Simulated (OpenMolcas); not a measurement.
## Multiconfigurational calculation, with input and output: Fe⁴⁺

- system: Fe⁴⁺, among 6 point charges of −2 e at 2.37 Å, octahedron (Oh), whose field is part of the energies.
- method: state-averaged SS-CASPT2, IPEA shift 0.25, imaginary shift 0.1 hartree, closed shells 3s 3p correlated, active space 4 electrons in the shell 3d, basis ANO-RCC-VTZP, DKH2 scalar Hamiltonian, spin-orbit coupling by RASSI with atomic mean-field integrals (OpenMolcas)

The input:
```
&GATEWAY
Coord
1

Fe 0.0 0.0 0.0
Basis=ANO-RCC-VTZP
Group=XYZ
NoMove
AngMom=0.0 0.0 0.0
AMFI
XField
3 Angstrom 0
2.370000 0.000000 0.000000 -2.000000
0.000000 2.370000 0.000000 -2.000000
0.000000 0.000000 2.370000 -2.000000
&SEWARD
&RASSCF
FileOrb=start.orb
Symmetry=1
Spin=5
nActEl=4 0 0
Inactive=3 6
Ras2=5 0
CIRoot=5 5 1
SDav=5
CIMx=300
Iter=120 100
PrWF=0.3
OrbListing=Nothing
MaxOrb=0
>>> COPY $Project.JobIph JOB001
&RASSCF
FileOrb=start.orb
Symmetry=1
Spin=3
nActEl=4 0 0
Inactive=3 6
Ras2=5 0
CIRoot=45 45 1
SDav=45
CIMx=300
Iter=120 100
PrWF=0.3
OrbListing=Nothing
MaxOrb=0
>>> COPY $Project.JobIph JOB002
&RASSCF
FileOrb=start.orb
Symmetry=1
Spin=1
nActEl=4 0 0
Inactive=3 6
Ras2=5 0
CIRoot=50 50 1
SDav=50
CIMx=300
Iter=120 100
PrWF=0.3
OrbListing=Nothing
MaxOrb=0
>>> COPY $Project.JobIph JOB003
&RASSI
NrOfJobIphs=3 5 45 50
1 2 3 4 5
1 2 3 4 5 6 7 8 9 10 11 12 13 14 15 16 17 18 19 20 21 22 23 24 25 26 27
28 29 30 31 32 33 34 35 36 37 38 39 40 41 42 43 44 45
1 2 3 4 5 6 7 8 9 10 11 12 13 14 15 16 17 18 19 20 21 22 23 24 25 26 27
28 29 30 31 32 33 34 35 36 37 38 39 40 41 42 43 44 45 46 47 48 49 50
IphNames
JOB001
JOB002
JOB003
EJob
SpinOrbit
DIPRint=1.0
SOCoupling=1000.0
Subsets=2
Property=9
'ANGMOM' 1 'ANGMOM' 2 'ANGMOM' 3 'MLTPL  1' 1 'MLTPL  1' 2 'MLTPL  1' 3
'AMFI' 1 'AMFI' 2 'AMFI' 3
SOProperty=3
'ANGMOM' 1 'ANGMOM' 2 'ANGMOM' 3
>>> COPY JOB001 $Project.JobIph
&CASPT2
Multistate=5 1 2 3 4 5
NoMult
Frozen=2 3
IPEA=0.25
Imaginary=0.1
MaxIter=60
WThr=0.0 0.3 0.05
PrWF=0.5
NoMix
>>> COPY JOB002 $Project.JobIph
&CASPT2
Multistate=45 1 2 3 4 5 6 7 8 9 10 11 12 13 14 15 16 17 18 19 20 21 22
23 24 25 26 27 28 29 30 31 32 33 34 35 36 37 38 39 40 41 42 43 44 45
NoMult
Frozen=2 3
IPEA=0.25
Imaginary=0.1
MaxIter=60
WThr=0.0 0.3 0.05
PrWF=0.5
NoMix
>>> COPY JOB003 $Project.JobIph
&CASPT2
Multistate=50 1 2 3 4 5 6 7 8 9 10 11 12 13 14 15 16 17 18 19 20 21 22
23 24 25 26 27 28 29 30 31 32 33 34 35 36 37 38 39 40 41 42 43 44 45 46
47 48 49 50
NoMult
Frozen=2 3
IPEA=0.25
Imaginary=0.1
MaxIter=60
WThr=0.0 0.3 0.05
PrWF=0.5
NoMix
```

The file start.orb holds starting orbitals from an earlier step. A driver script formed the levels outside the program, from RASSI's spin-orbit matrix and the CASPT2 energies (for multi-state variants, the effective Hamiltonian), averaged over the components of each term or state. The log and the time are those of the CASPT2 step.

Command:
```bash
OMP_NUM_THREADS=1 MOLCAS_MEM=1689 MOLCAS_PROJECT=a pymolcas a.inp > a.log  # once for each step of the input, in one work folder
```

The program's output (extracts):
```
--- CASPT2 ---
Orbital specifications:
      -----------------------

      Symmetry species                           1   2
                                                ag  au
      Frozen orbitals                            2   3
      Inactive orbitals                          1   3
      Active orbitals                            5   0
      Secondary orbitals                        22  23
      Deleted orbitals                           0   0
      Number of basis functions                 30  29
Type of calculation                        SS-CASPT2
      Fock operator                              state-specific
      IPEA shift                                 0.25
      Real shift                                 0.00
      Imaginary shift                            0.10
      The input orbitals will be transformed to quasi-canonical
Reference energy:       -1278.2200029472
      E2 (Non-variational):      -0.3320352357
      Shift correction:          -0.0000496700
      E2 (Variational):          -0.3320849057
      Total energy:           -1278.5520878529
      Residual norm:              0.0000007946
      Reference weight:           0.96413
      Contributions to the CASPT2 correlation energy
      Active & Virtual Only:         -0.0407947076
      One Inactive Excited:          -0.1697167536
      Two Inactive Excited:          -0.1215237745
Reference energy:       -1278.2200029472
      E2 (Non-variational):      -0.3319669222
      Shift correction:          -0.0000495710
      E2 (Variational):          -0.3320164932
      Total energy:           -1278.5520194404
      Residual norm:              0.0000007471
      Reference weight:           0.96416
      Contributions to the CASPT2 correlation energy
      Active & Virtual Only:         -0.0407948705
      One Inactive Excited:          -0.1696457868
      Two Inactive Excited:          -0.1215262650
::    CASPT2 Root  1     Total energy:  -1278.55208785
::    CASPT2 Root  2     Total energy:  -1278.55201944
::    CASPT2 Root  3     Total energy:  -1278.54833354
::    CASPT2 Root  4     Total energy:  -1278.54767628
::    CASPT2 Root  5     Total energy:  -1278.54834802
--- CASPT2 ---
Orbital specifications:
      -----------------------

      Symmetry species                           1   2
                                                ag  au
      Frozen orbitals                            2   3
      Inactive orbitals                          1   3
      Active orbitals                            5   0
      Secondary orbitals                        22  23
      Deleted orbitals                           0   0
      Number of basis functions                 30  29
Type of calculation                        SS-CASPT2
      Fock operator                              state-specific
      IPEA shift                                 0.25
      Real shift                                 0.00
      Imaginary shift                            0.10
      The input orbitals will be transformed to quasi-canonical
Reference energy:       -1278.0990041692
      E2 (Non-variational):      -0.3387565514
      Shift correction:          -0.0000523066
      E2 (Variational):          -0.3388088581
      Total energy:           -1278.4378130273
      Residual norm:              0.0000003541
      Reference weight:           0.96318
      Contributions to the CASPT2 correlation energy
      Active & Virtual Only:         -0.0438609366
      One Inactive Excited:          -0.1786779343
      Two Inactive Excited:          -0.1162176806
Reference energy:       -1278.0990041692
      E2 (Non-variational):      -0.3387613754
      Shift correction:          -0.0000523754
      E2 (Variational):          -0.3388137508
      Total energy:           -1278.4378179200
      Residual norm:              0.0000003556
      Reference weight:           0.96317
      Contributions to the CASPT2 correlation energy
      Active & Virtual Only:         -0.0438868192
      One Inactive Excited:          -0.1786927834
      Two Inactive Excited:          -0.1161817727
::    CASPT2 Root  1     Total energy:  -1278.43781303
::    CASPT2 Root  2     Total energy:  -1278.43781792
::    CASPT2 Root  3     Total energy:  -1278.43780770
::    CASPT2 Root  4     Total energy:  -1278.43767829
::    CASPT2 Root  5     Total energy:  -1278.43767542
::    CASPT2 Root  6     Total energy:  -1278.43558146
::    CASPT2 Root  7     Total energy:  -1278.43553188
::    CASPT2 Root  8     Total energy:  -1278.43538460
::    CASPT2 Root  9     Total energy:  -1278.43495788
::    CASPT2 Root 10     Total energy:  -1278.43492898
::    CASPT2 Root 11     Total energy:  -1278.43489416
::    CASPT2 Root 12     Total energy:  -1278.43354293
::    CASPT2 Root 13     Total energy:  -1278.43353764
::    CASPT2 Root 14     Total energy:  -1278.43352397
::    CASPT2 Root 15     Total energy:  -1278.42896562
::    CASPT2 Root 16     Total energy:  -1278.42740373
::    CASPT2 Root 17     Total energy:  -1278.42733735
::    CASPT2 Root 18     Total energy:  -1278.42728132
::    CASPT2 Root 19     Total energy:  -1278.42213573
::    CASPT2 Root 20     Total energy:  -1278.42164889
::    CASPT2 Root 21     Total energy:  -1278.42212617
::    CASPT2 Root 22     Total energy:  -1278.41589086
::    CASPT2 Root 23     Total energy:  -1278.41374932
::    CASPT2 Root 24     Total energy:  -1278.41378476
::    CASPT2 Root 25     Total energy:  -1278.41411851
::    CASPT2 Root 26     Total energy:  -1278.41298448
::    CASPT2 Root 27     Total energy:  -1278.41314362
::    CASPT2 Root 28     Total energy:  -1278.40973483
::    CASPT2 Root 29     Total energy:  -1278.40976004
::    CASPT2 Root 30     Total energy:  -1278.40979392
--- CASPT2 ---
Orbital specifications:
      -----------------------

      Symmetry species                           1   2
                                                ag  au
      Frozen orbitals                            2   3
      Inactive orbitals                          1   3
      Active orbitals                            5   0
      Secondary orbitals                        22  23
      Deleted orbitals                           0   0
      Number of basis functions                 30  29
Type of calculation                        SS-CASPT2
      Fock operator                              state-specific
      IPEA shift                                 0.25
      Real shift                                 0.00
      Imaginary shift                            0.10
      The input orbitals will be transformed to quasi-canonical
Reference energy:       -1278.0391049855
      E2 (Non-variational):      -0.3421620249
      Shift correction:          -0.0000526097
      E2 (Variational):          -0.3422146346
      Total energy:           -1278.3813196201
      Residual norm:              0.0000002222
      Reference weight:           0.96282
      Contributions to the CASPT2 correlation energy
      Active & Virtual Only:         -0.0445795143
      One Inactive Excited:          -0.1846987247
      Two Inactive Excited:          -0.1128837859
Reference energy:       -1278.0391049855
      E2 (Non-variational):      -0.3418911327
      Shift correction:          -0.0000524089
      E2 (Variational):          -0.3419435415
      Total energy:           -1278.3810485271
      Residual norm:              0.0000002237
      Reference weight:           0.96290
      Contributions to the CASPT2 correlation energy
      Active & Virtual Only:         -0.0445158236
      One Inactive Excited:          -0.1845783828
      Two Inactive Excited:          -0.1127969263
::    CASPT2 Root  1     Total energy:  -1278.38131962
::    CASPT2 Root  2     Total energy:  -1278.38104853
::    CASPT2 Root  3     Total energy:  -1278.38058514
::    CASPT2 Root  4     Total energy:  -1278.38058906
::    CASPT2 Root  5     Total energy:  -1278.38072797
::    CASPT2 Root  6     Total energy:  -1278.38151086
::    CASPT2 Root  7     Total energy:  -1278.37875614
::    CASPT2 Root  8     Total energy:  -1278.37885147
::    CASPT2 Root  9     Total energy:  -1278.37886284
::    CASPT2 Root 10     Total energy:  -1278.37924316
::    CASPT2 Root 11     Total energy:  -1278.37917839
::    CASPT2 Root 12     Total energy:  -1278.37976118
::    CASPT2 Root 13     Total energy:  -1278.37994814
::    CASPT2 Root 14     Total energy:  -1278.38443015
::    CASPT2 Root 15     Total energy:  -1278.38436318
::    CASPT2 Root 16     Total energy:  -1278.38443706
::    CASPT2 Root 17     Total energy:  -1278.37787214
::    CASPT2 Root 18     Total energy:  -1278.37791227
::    CASPT2 Root 19     Total energy:  -1278.37380594
::    CASPT2 Root 20     Total energy:  -1278.37417273
::    CASPT2 Root 21     Total energy:  -1278.37411867
::    CASPT2 Root 22     Total energy:  -1278.36960512
::    CASPT2 Root 23     Total energy:  -1278.36538124
::    CASPT2 Root 24     Total energy:  -1278.33874921
::    CASPT2 Root 25     Total energy:  -1278.33835262
::    CASPT2 Root 26     Total energy:  -1278.33288327
::    CASPT2 Root 27     Total energy:  -1278.33291726
::    CASPT2 Root 28     Total energy:  -1278.33267900
::    CASPT2 Root 29     Total energy:  -1278.30739388
::    CASPT2 Root 30     Total energy:  -1278.30717865
```

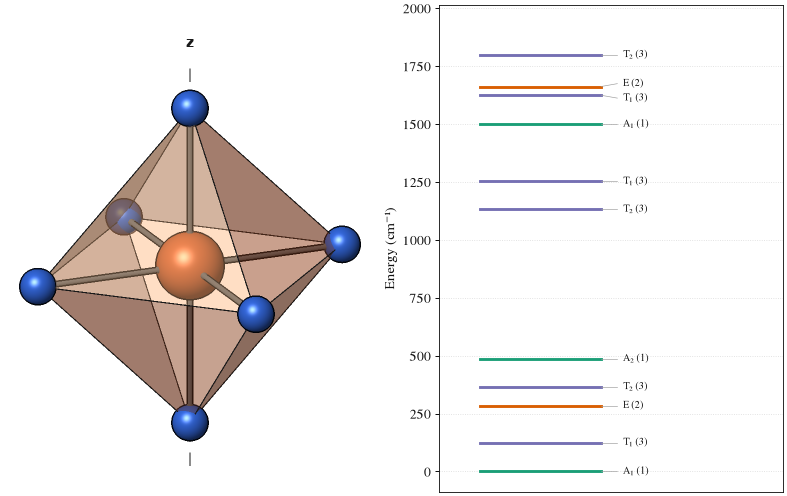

Figure 1. Fe⁴⁺ (3d⁴) among 6 point charges of −2 e at 2.37 Å, arranged as: octahedron (Oh), with its levels. Labels give the representation in O, Td, D4 or D3 as the site allows (double group for half-integer spin) where it could be assigned and, in brackets, the degeneracy; spin-free states, where drawn, share the zero of the spin-orbit levels. The ground level is A₁, non-degenerate, 100 % from states of spin multiplicity 5. The next level lies at 125 cm⁻¹ (T₁).

Results in brief:

- outcome: converged; degenerate states are split by up to 249 cm⁻¹
- energy of the lowest spin-free term: −1278.55205 hartree
- energy of the lowest spin-orbit level: −1278.55438 hartree
- CASPT2 correlation energy: −0.3321 hartree
- largest spread among components of a term: 249.4 cm⁻¹
- lowest reference weight: 0.951
- hardware: 1 thread of Arm Neoverse N1, 24 GiB of memory available, shared host
- wall time: 18 s
- peak memory: 0.35 GiB

Remarks:

The components of ³T1, which symmetry makes degenerate, are split by 249 cm⁻¹ in CASPT2, and those of 11 more by over 50 cm⁻¹. This is an artefact; the levels of such states rest on averages and are uncertain by about as much. Caveats: orbital doublet at a regular site, Jahn-Teller distortion not allowed for; point charges lack covalency, field too small at true ligand charges; small active space favours high spin, ground spin may be wrong.
